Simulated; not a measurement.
# Run report: Ge, geometry relaxation

Ge (P-1, 2 atoms in the cell), computed with DFT r2SCAN, scalar-relativistic, plane waves, PAW, no spin polarisation.

The structure derives from a Materials Project entry. It belongs to a series of runs on one base structure; here: all atoms moved at random, sigma 0.05 A a component; relaxed back.

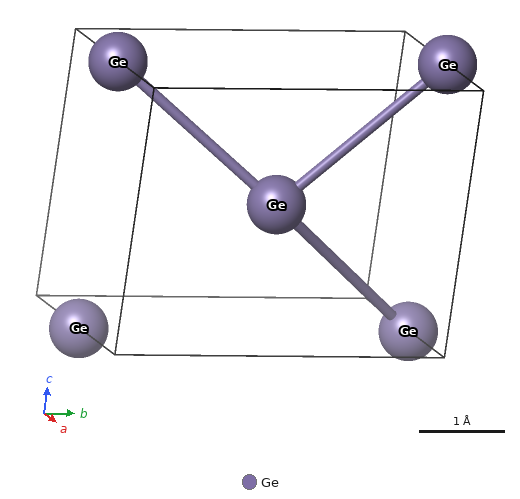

*The input geometry (ball-and-stick view of the reduced cell, seen slightly off an axis).*

Near neighbours in the crystal (not all of them lie inside the picture): Ge has 6 Ge at 2.55 to 2.82 Å.

Input
```yaml
crystal:
  lattice:
    - [-2.573490222, 2.573490222, 1.4090864228]
    - [2.573490222, -2.573490222, 1.4090864228]
    - [2.573490222, 2.573490222, -1.4090864228]
  atoms:
    - { symbol: Ge, position: [0.2389308203, 0.7499339132, 0.487539898] }
    - { symbol: Ge, position: [0.5110691797, 0.5000660868, 0.012460102] }
basis:
  ecutwfc: 500
kpoints:
  mp_grid: { grid: [14, 14, 14] }
hamiltonian:
  xc: r2scan
scf:
  occupations: { method: gaussian, width: 0.15 }
output:
  forces: true
  stress: true
  eigenvalues: true
relax:
  adjacent_minimum: "off"
  f_tol: 0.01
  max_steps: 80
```

Command:
```bash
dft run input.yaml --threads 2 --pin off --max-ram 5120MiB --backend cpu --events-out ev --progress --plain --runs-dir out
```

Output
```
Warning: output.stress: scf.convergence.dr2_threshold = 1e-7 eV (the SCF's general default) is looser than the 2e-10 eV advised for a printed stress (1e-10 eV for each atom of the cell: 2). What an SCF threshold leaves in a stress goes as its square root, and in the free energy as the threshold itself, and one threshold admits the most on a small cell: of the crystals measured, under no hybrid functional and no lock of the moments, on runs that ended without the residual-converged pass, on stresses that held no estimate of that error, the worst erred by over 100 MPa in a component at 1e-7 eV an atom and by under 5 at 1e-10. Every solve of this run answers to scf.convergence.dr2_threshold, and the tensor of one is reported: a single SCF on the reported geometry and on this run's grids (its basis.xc_grid and basis.ecutrho_ratio typed), with scf.convergence.dr2_threshold at 2e-10 eV or tighter, prints it and tightens no other solve. Else set scf.convergence.dr2_threshold to 2e-10 eV or tighter. The threshold is an SCF's pass mark: one that does not reach it within its budget of iterations ends unconverged, or closes short of it on a stop that the run arms, and scf.convergence.dr2_threshold's page says what that costs each kind of run
Engine: dft, x86_64-unknown-linux-gnu
Pseudopotentials: kind: paw
Pseudopotential: Ge, paw, valence charge 14, recommended cutoff 500 eV (meta_gga), Ge.paw
Functional definition: r2SCAN
  parameter k0 = 0.174
  parameter k1 = 0.065
  parameter a1 = 4.9479
  exchange = r2scan_x(k0 = k0, k1 = k1, a1 = a1)
  correlation = r2scan_c
Crystal: 2 atoms, lattice volume = 37.329 Å³
Basis set: ecut = 500 eV, 925 PW (Γ), exchange–correlation on 120×120×120 points (64 copies of the dense FFT grid, shifted against one another)
Bands: 18, of which v1, the nominal top of the filled ones, is band 14 counted from 1 (13 counted from 0)
Symmetry: 2 space group operations
Space group: P-1 (ITA 2), of the structure as read, at distance tolerance 3.3e-5 Å
k-points: 1376 of 2744
Non-local potential: Ge, projectors of the file, l = 0: 2, l = 1: 2, l = 2: 3, l = 3: 1
PAW form: soft (Blöchl's): semilocal exchange-correlation on the pseudo side does not see the compensation charge
PAW frozen core: Ge, regenerated for the run's functional (the file was generated under x = pbe(κ = 0.804, μ = 0.2195149727645171), c = pbe(β = 0.06672455060314922))
PAW one-centre angular grid: Ge, 590 points (default); XC on 160 Gauss nodes
Initial density: superposition of atomic densities (neutral atoms: chi_scale 0, normalization atom), corrected by the library's trained network
Initial wavefunctions: pseudopotential atomic-orbital guess
Functional: x = r2scan, c = r2scan; τ floored in thin density (d = 2e-4 eV/Å³)
SCF iter   1: F=—  HF=-8605.033902 eV  |F-HF|=—  |Δ(HF+E_count)|=         —  Δρ=7.06e-3  dr2=5.88e-3  dr2_τ=1.85e-3  ethr=1.77e-3  ⟨swp⟩=5.1  Hψ=101851  notcnv=0
preconditioner: auto → Kerker (q_TF=auto, 2.601 Å⁻¹)  [metal: Δε(μ)=0.005 eV  Ē_g=24.498 eV  σ=0.150 eV  W_gap=0.02  n_scr=16 (ndim 8)  ℏωp=32.2 eV  f_vac=0.000  D(μ)=0.77/eV (n_scr^D=4)]
SCF iter   2: F=—  HF=-8605.059717 eV  |F-HF|=—  |Δ(HF+E_count)|=   2.58e-2  Δρ=2.66e-3  dr2=1.22e-3  dr2_τ=2.28e-5  ethr=2.10e-5  ⟨swp⟩=2.0  Hψ=60024  notcnv=0  defer=145
SCF iter   3: F=—  HF=-8605.060356 eV  |F-HF|=—  |Δ(HF+E_count)|=   6.39e-4  Δρ=1.74e-3  dr2=6.24e-4  dr2_τ=7.29e-6  ethr=4.37e-6  ⟨swp⟩=1.0  Hψ=24584  notcnv=0  defer=145
SCF iter   4: F=—  HF=-8605.060676 eV  |F-HF|=—  |Δ(HF+E_count)|=   3.20e-4  Δρ=7.66e-4  dr2=1.31e-4  dr2_τ=1.60e-6  ethr=2.23e-6  ⟨swp⟩=1.4  Hψ=25863  notcnv=0  defer=145
SCF iter   5: F=—  HF=-8605.060744 eV  |F-HF|=—  |Δ(HF+E_count)|=   6.80e-5  Δρ=1.63e-4  dr2=6.61e-6  dr2_τ=6.12e-8  ethr=4.67e-7  ⟨swp⟩=2.0  Hψ=30103  notcnv=0  defer=145
SCF iter   6: F=-8605.060747 eV  HF=-8605.060747 eV  |F-HF|=1.47e-8  |Δ(HF+E_count)|=   2.60e-6  Δρ=1.77e-5  dr2=1.11e-7  dr2_τ=7.53e-10  ethr=8.93e-9  ⟨swp⟩=5.5  Hψ=97286  notcnv=0
SCF 1 converged in 6 iterations: F = -8605.060747 eV  dr2 = 1.11e-7
  greatest PAW one-centre occupation: 0.998 electrons in one spin orbital (limit 2), on the Ge atom at site 1 (counted from 0), in its partial waves of l = 2
relax step   1: F+E_penalty+E_count = -8605.06074675 eV  Δ(F+E_penalty+E_count) = +0.000e0 eV  max|allowed force component| = 4.303e-1 eV/Å  Δτ_max = 0.0000 Å  (6 SCF iters, dr2 threshold 2.50e-6 eV, accepted)
Initial density: handed on by an earlier stage of this run
Initial wavefunctions: those handed on with the density
iter 1 solved again at ethr=8.74e-6 eV; its pass at ethr=3.10e-3 eV (dr2=2.45e-3 eV) is discarded
SCF iter   1: F=—  HF=-8605.065407 eV  |F-HF|=—  |Δ(HF+E_count)|=         —  Δρ=3.02e-3  dr2=2.36e-3  dr2_τ=9.92e-3  ethr=8.74e-6  ⟨swp⟩=2.0  Hψ=99927  notcnv=0  defer=172
preconditioner: auto → Kerker (q_TF=auto, 2.601 Å⁻¹)  [metal: Δε(μ)=0.003 eV  Ē_g=24.340 eV  σ=0.150 eV  W_gap=0.01  n_scr=16 (ndim 8)  ℏωp=32.2 eV  f_vac=0.000  D(μ)=0.82/eV (n_scr^D=4)]
SCF iter   2: F=—  HF=-8605.081270 eV  |F-HF|=—  |Δ(HF+E_count)|=   1.59e-2  Δρ=2.05e-3  dr2=7.91e-4  dr2_τ=7.44e-6  ethr=8.43e-6  ⟨swp⟩=2.0  Hψ=30765  notcnv=0  defer=172
SCF iter   3: F=—  HF=-8605.081501 eV  |F-HF|=—  |Δ(HF+E_count)|=   2.31e-4  Δρ=3.83e-4  dr2=7.41e-5  dr2_τ=1.15e-6  ethr=2.82e-6  ⟨swp⟩=2.1  Hψ=28985  notcnv=0  defer=172
SCF iter   4: F=—  HF=-8605.081506 eV  |F-HF|=—  |Δ(HF+E_count)|=   5.17e-6  Δρ=1.62e-4  dr2=1.15e-5  dr2_τ=4.93e-8  ethr=4.13e-8  ⟨swp⟩=4.5  Hψ=104321  notcnv=0
SCF iter   5: F=-8605.081506 eV  HF=-8605.081506 eV  |F-HF|=4.36e-7  |Δ(HF+E_count)|=   2.88e-7  Δρ=5.90e-5  dr2=1.86e-6  dr2_τ=5.66e-9  ethr=4.10e-8  ⟨swp⟩=5.5  Hψ=96702  notcnv=0
SCF 2 converged in 5 iterations: F = -8605.081506 eV  dr2 = 1.86e-6
relax step   2: F+E_penalty+E_count = -8605.08150557 eV  Δ(F+E_penalty+E_count) = -2.076e-2 eV  max|allowed force component| = 1.744e-1 eV/Å  Δτ_max = 0.0346 Å  (5 SCF iters, dr2 threshold 1.16e-5 eV, accepted)
SCF iter   1: F=—  HF=-8605.076997 eV  |F-HF|=—  |Δ(HF+E_count)|=         —  Δρ=2.23e-3  dr2=1.33e-3  dr2_τ=5.59e-3  ethr=4.80e-5  ⟨swp⟩=3.0  Hψ=65843  notcnv=0  defer=176
preconditioner: auto → Kerker (q_TF=auto, 2.601 Å⁻¹)  [metal: Δε(μ)=0.005 eV  Ē_g=24.336 eV  σ=0.150 eV  W_gap=0.02  n_scr=16 (ndim 8)  ℏωp=32.2 eV  f_vac=0.000  D(μ)=0.82/eV (n_scr^D=4)]
SCF iter   2: F=—  HF=-8605.085942 eV  |F-HF|=—  |Δ(HF+E_count)|=   8.95e-3  Δρ=1.51e-3  dr2=4.40e-4  dr2_τ=4.08e-6  ethr=4.76e-6  ⟨swp⟩=2.0  Hψ=41544  notcnv=0  defer=172
SCF iter   3: F=—  HF=-8605.086066 eV  |F-HF|=—  |Δ(HF+E_count)|=   1.24e-4  Δρ=3.00e-4  dr2=4.57e-5  dr2_τ=6.72e-7  ethr=1.57e-6  ⟨swp⟩=2.1  Hψ=28879  notcnv=0  defer=172
SCF iter   4: F=—  HF=-8605.086070 eV  |F-HF|=—  |Δ(HF+E_count)|=   3.97e-6  Δρ=1.23e-4  dr2=6.92e-6  dr2_τ=3.02e-8  ethr=1.63e-7  ⟨swp⟩=2.0  Hψ=28105  notcnv=0  defer=172
SCF iter   5: F=-8605.086070 eV  HF=-8605.086070 eV  |F-HF|=5.50e-7  |Δ(HF+E_count)|=   2.96e-9  Δρ=4.99e-5  dr2=1.29e-6  dr2_τ=5.13e-9  ethr=6.79e-9  ⟨swp⟩=5.7  Hψ=98051  notcnv=0
SCF 3 converged in 5 iterations: F = -8605.086070 eV  dr2 = 1.29e-6
relax step   3: F+E_penalty+E_count = -8605.08606978 eV  Δ(F+E_penalty+E_count) = -4.564e-3 eV  max|allowed force component| = 3.182e-3 eV/Å  Δτ_max = 0.0261 Å  (5 SCF iters, dr2 threshold 1.90e-6 eV, accepted)
iter 1 solved again at ethr=4.61e-9 eV; its pass at ethr=3.10e-3 eV (dr2=1.29e-6 eV) is discarded
SCF iter   1: F=—  HF=-8605.086070 eV  |F-HF|=—  |Δ(HF+E_count)|=         —  Δρ=4.99e-5  dr2=1.29e-6  dr2_τ=5.13e-9  ethr=4.61e-9  ⟨swp⟩=1.0  Hψ=82568  notcnv=0
preconditioner: auto → Kerker (q_TF=auto, 2.601 Å⁻¹)  [metal: Δε(μ)=0.001 eV  Ē_g=24.333 eV  σ=0.150 eV  W_gap=0.01  n_scr=16 (ndim 8)  ℏωp=32.2 eV  f_vac=0.000  D(μ)=0.82/eV (n_scr^D=4)]
SCF iter   2: F=—  HF=-8605.086070 eV  |F-HF|=—  |Δ(HF+E_count)|=   1.68e-7  Δρ=3.25e-5  dr2=6.41e-7  dr2_τ=1.67e-9  ethr=4.61e-9  ⟨swp⟩=2.0  Hψ=43695  notcnv=0
SCF iter   3: F=—  HF=-8605.086070 eV  |F-HF|=—  |Δ(HF+E_count)|=   6.36e-8  Δρ=1.64e-5  dr2=1.72e-7  dr2_τ=7.29e-10  ethr=2.29e-9  ⟨swp⟩=1.8  Hψ=26631  notcnv=0
SCF iter   4: F=-8605.086070 eV  HF=-8605.086070 eV  |F-HF|=4.27e-9  |Δ(HF+E_count)|=   3.68e-8  Δρ=4.66e-6  dr2=7.32e-9  dr2_τ=7.03e-11  ethr=3.57e-10  ⟨swp⟩=4.4  Hψ=81506  notcnv=0
SCF 4 converged in 4 iterations: F = -8605.086070 eV  dr2 = 7.32e-9
relax step   4: F+E_penalty+E_count = -8605.08607026 eV  Δ(F+E_penalty+E_count) = -4.860e-7 eV  max|allowed force component| = 3.096e-3 eV/Å  Δτ_max = 0.0000 Å  (4 SCF iters, accepted)
iter 1 solved again at ethr=2.61e-11 eV; its pass at ethr=3.10e-3 eV (dr2=7.32e-9 eV) is discarded
SCF iter   1: F=—  HF=-8605.086070 eV  |F-HF|=—  |Δ(HF+E_count)|=         —  Δρ=4.66e-6  dr2=7.32e-9  dr2_τ=7.04e-11  ethr=2.61e-11  ⟨swp⟩=1.0  Hψ=110179  notcnv=0
preconditioner: auto → Kerker (q_TF=auto, 2.601 Å⁻¹)  [metal: Δε(μ)=0.001 eV  Ē_g=24.333 eV  σ=0.150 eV  W_gap=0.00  n_scr=16 (ndim 8)  ℏωp=32.2 eV  f_vac=0.000  D(μ)=0.82/eV (n_scr^D=4)]
SCF iter   2: F=-8605.086070 eV  HF=-8605.086070 eV  |F-HF|=2.38e-9  |Δ(HF+E_count)|=   2.29e-9  Δρ=3.28e-6  dr2=4.03e-9  dr2_τ=3.54e-11  ethr=2.61e-11  ⟨swp⟩=3.0  Hψ=54630  notcnv=0
SCF 5 converged in 2 iterations: F = -8605.086070 eV  dr2 = 4.03e-9
```

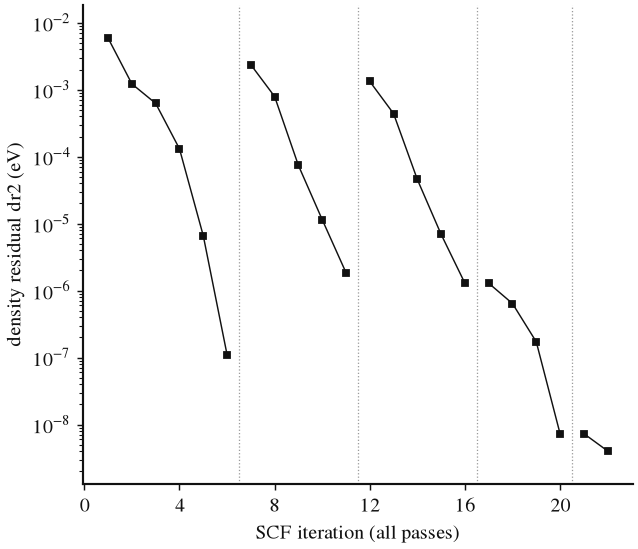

*Convergence of the self-consistent field: density residual dr2 against the SCF iteration. Dotted lines part the SCF passes that the log prints in full.*

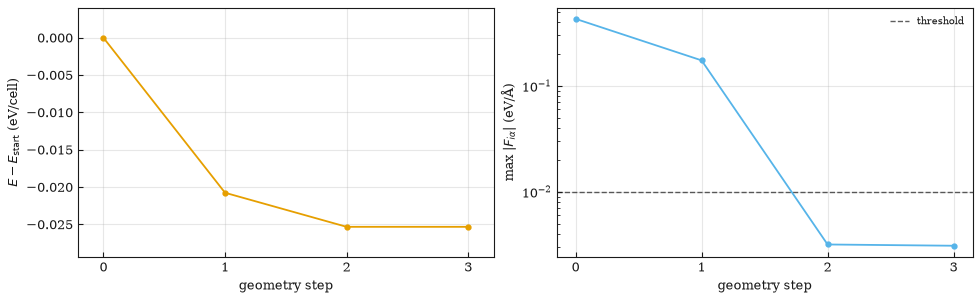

*Progress of the relaxation, step by step (the first geometry is step 0 here and step 1 in the log).*

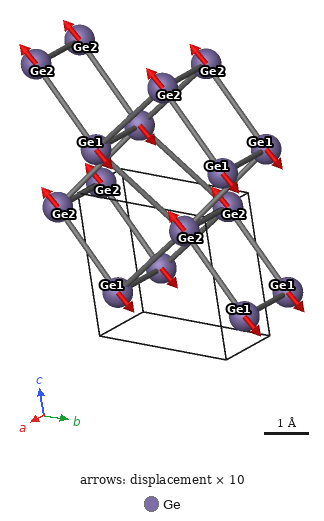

*The starting structure with the displacements as red arrows, magnified 10 times (ball-and-stick view of the reduced cell, repeated 2 × 2 × 2, seen slightly off an axis).*

After 3 geometry steps the energy has fallen by 25.3 meV per cell of the calculation. Largest force component: 0.43 eV/Å at the start, 0.0031 eV/Å at the end. The largest moves, 0.060 Å, are those of Ge1 and Ge2. The lattice vectors keep their values. Among the contacts that change: Ge1–Ge2 2.786 → 2.669 Å. Among the angles that change: Ge2–Ge1–Ge2 96.9° → 94.0°, Ge2–Ge1–Ge2 91.5° → 94.0°, Ge2–Ge1–Ge2 96.5° → 94.0°. The space group (tolerance 0.01 Å) goes from P-1 (No. 2) to I4_1/amd (No. 141). (Atoms are counted from 1 in the order of the input.)

```
SCF converged after 2 iterations
Free energy (F): -8605.086070 eV
Harris-Foulkes:  -8605.086070 eV  (|F-HF|=2.38e-9)
Internal energy: -8605.076883 eV  (E = F + TS)
E sigma→0 (E₀):  -8605.081477 eV
Entropy (-TS):   -0.009187 eV (-4.594 meV/atom)
Fermi energy:    10.938673 eV
--- Per-component energies (eV) ---
  E_band       = -243.461144
  E_kinetic    = 221.040096
  E_local      = -4304.107699  (includes V_loc(G=0)·N_el)
  E_nonlocal   = 835.872410
  E_hartree    = 1887.581535
  E_xc         = -138.229436
  E_vxc        = -136.060587  (∫ρ·V_xc dr)
  E_paw        = -4063.926864  (= ΣΔE_a)
  E_vpaw       = -643.128638  (= ΣTr[D̂ρ^β])
  E_aug_tail   = 0.000031  (compensation charges beyond the density's cutoff)
  E_vtau       = 7.760137  (kinetic-family band-sum trace: ∫τ·v_τ [+ j·A + Jᵃ·Aᵃ] dr)
  E_ewald      = -3041.135425
  E_core_change = -2.171532  (= ΣΔE_core)
  E_smearing   = -0.009187  (= −TS)
  E_closure    = -0.000000  (closes the sum)
  Σ components = -8605.086070   (vs F -8605.086070, Δ=0.00e0)
--- Forces (eV/Å), atoms counted from 1 ---
  atom   1  Ge     0.00013484     0.00311704     0.00154146
  atom   2  Ge    -0.00013484    -0.00311704    -0.00154146
  max |Σ_I F_I| component: 0.00e0 eV/Å
--- Stress (GPa, compression-positive) ---
       -0.614803      -0.000001      -0.000153
       -0.000001      -0.571265       0.003510
       -0.000153       0.003510       1.148203
  P = ⅓ Tr σ = -0.0126 GPa (-0.126 kbar)
--- Band table (eV; the first three rows and the last of 1376) ---
  k-point 0: bands = ["-14.4671", "-14.4145", "-14.3847", "-14.3820", "-14.2757", "-14.2750", "-14.2691", "-14.2687", "-14.1987", "-14.1322", "-2.9089", "6.9260", "8.4828", "8.4849", "14.7584", "18.9699", "18.9756", "19.3166"]
  k-point 1: bands = ["-14.4643", "-14.4151", "-14.3838", "-14.3821", "-14.2767", "-14.2737", "-14.2681", "-14.2677", "-14.2005", "-14.1352", "-2.8496", "6.2848", "8.5488", "8.9992", "15.0524", "18.1535", "18.6702", "19.4681"]
  k-point 2: bands = ["-14.4559", "-14.4169", "-14.3888", "-14.3744", "-14.2807", "-14.2694", "-14.2658", "-14.2645", "-14.2057", "-14.1438", "-2.6719", "5.1718", "8.7434", "9.7643", "15.9038", "16.9889", "17.9166", "19.3240"]
  k-point 1375: bands = ["-14.4224", "-14.4218", "-14.2936", "-14.2928", "-14.2751", "-14.2748", "-14.2732", "-14.2726", "-14.2657", "-14.2654", "1.7513", "1.7523", "4.8536", "4.8543", "17.2480", "17.2643", "22.6270", "22.6318"]
--- Relaxed structure (4 steps of the walk, 4 accepted, 0 SCFs on fresh bases) ---
  F+E_penalty+E_count = -8605.08607026 eV   max|allowed force component| = 3.096e-3 eV/Å
  atoms:
    - { symbol: Ge, position: [0.24954419131989786, 0.7496291706292875, 0.49990723667672654] }
    - { symbol: Ge, position: [0.5004558086801023, 0.5003708293707126, 9.276332327354505e-5] }
```

Trajectory as extended XYZ (Å, eV, eV/Å), 4 frames, from step=1 to step=4
```
2
Lattice="-2.5735 2.5735 1.4091 2.5735 -2.5735 1.4091 2.5735 2.5735 -1.4091" Properties=species:S:1:pos:R:3:forces:R:3 step=1 energy=-8605.06075
Ge    2.5697   -0.0604    0.7064    0.0267   0.4303   0.0669
Ge    0.0037    0.0604    1.4072   -0.0267  -0.4303  -0.0669
2
Lattice="-2.5735 2.5735 1.4091 2.5735 -2.5735 1.4091 2.5735 2.5735 -1.4091" Properties=species:S:1:pos:R:3:forces:R:3 step=2 energy=-8605.08151
Ge    2.5723   -0.0260    0.7090    0.0083   0.1744   0.0068
Ge    0.0012    0.0260    1.4046   -0.0083  -0.1744  -0.0068
2
Lattice="-2.5735 2.5735 1.4091 2.5735 -2.5735 1.4091 2.5735 2.5735 -1.4091" Properties=species:S:1:pos:R:3:forces:R:3 step=3 energy=-8605.08607
Ge    2.5735   -0.0005    0.7035    0.0001   0.0032   0.0016
Ge    0.0000    0.0005    1.4101   -0.0001  -0.0032  -0.0016
2
Lattice="-2.5735 2.5735 1.4091 2.5735 -2.5735 1.4091 2.5735 2.5735 -1.4091" Properties=species:S:1:pos:R:3:forces:R:3 step=4 energy=-8605.08607
Ge    2.5735   -0.0005    0.7035    0.0001   0.0031   0.0015
Ge    0.0000    0.0005    1.4101   -0.0001  -0.0031  -0.0015
```

Summary

| quantity | value |
| --- | --- |
| outcome | converged |
| space group (tolerance 0.01 Å) | P-1 (2) → I4₁/amd (141) |
| electrons treated | 28 |
| free energy | −8605.0861 eV |
| Fermi energy | 10.939 eV |
| gap on the k-point mesh | none (metallic) |
| pressure | −0.01 GPa |
| final volume | 37.33 Å³ |
| largest force (length of the vector) at the end | 0.003 eV/Å |
| final cell | a = 3.903 Å, b = 3.903 Å, c = 3.903 Å, α = 97.49°, β = 97.49°, γ = 137.67° |
| hardware | 2 threads of Intel Xeon (Granite Rapids), 192 GiB of memory available, shared host |
| wall time | 1.7 min (CPU time 3.3 min) |
| peak memory | 1.3 GiB |

The program warns: the SCF threshold is looser than advised for the printed stress.
